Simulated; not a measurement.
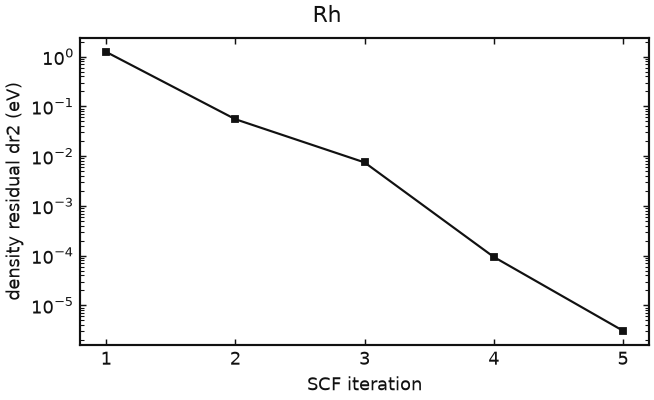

The plot shows the SCF iterations of a calculation: density residual dr2.

Rh (1 atom in the cell), run with an electronic-structure code.

```
crystal:
  lattice:
    - [0.0, 1.8192171413, 1.8670912766]
    - [1.8192171413, 0.0, 1.8670912766]
    - [1.8192171413, 1.8192171413, 0.0]
  atoms:
    - { symbol: Rh, position: [0.0, 0.0, 0.0] }
kpoints:
  mp_grid: { grid: [26, 26, 26], shift: [0.5, 0.5, 0.5] }
hamiltonian:
  xc: revpbe
  pseudopotentials: { kind: nc }
scf:
  occupations: { method: gaussian, width: 0.15 }
output:
  forces: true
  eigenvalues: true
  stress: true
```

Run as:
```bash
dft run input.yaml --threads 2 --pin off --max-ram 5120MiB --backend cpu --events-out ev --progress --plain --runs-dir out
```

> Did the calculation converge?

It was still iterating, at step 5, when the time limit ended it. The residual is still falling at the last step (down to 3 × 10⁻⁶).

> What is the residual at the start and at the end?

It starts near 1 and ends near 3 × 10⁻⁶ eV.

Time and hardware: the run behind this was stopped at its time limit after 55 s of wall time on 2 threads of Intel Xeon at 2.7 GHz, with a peak memory of 2.2 GiB. The host was shared, so the time is rough. The program was a development build.
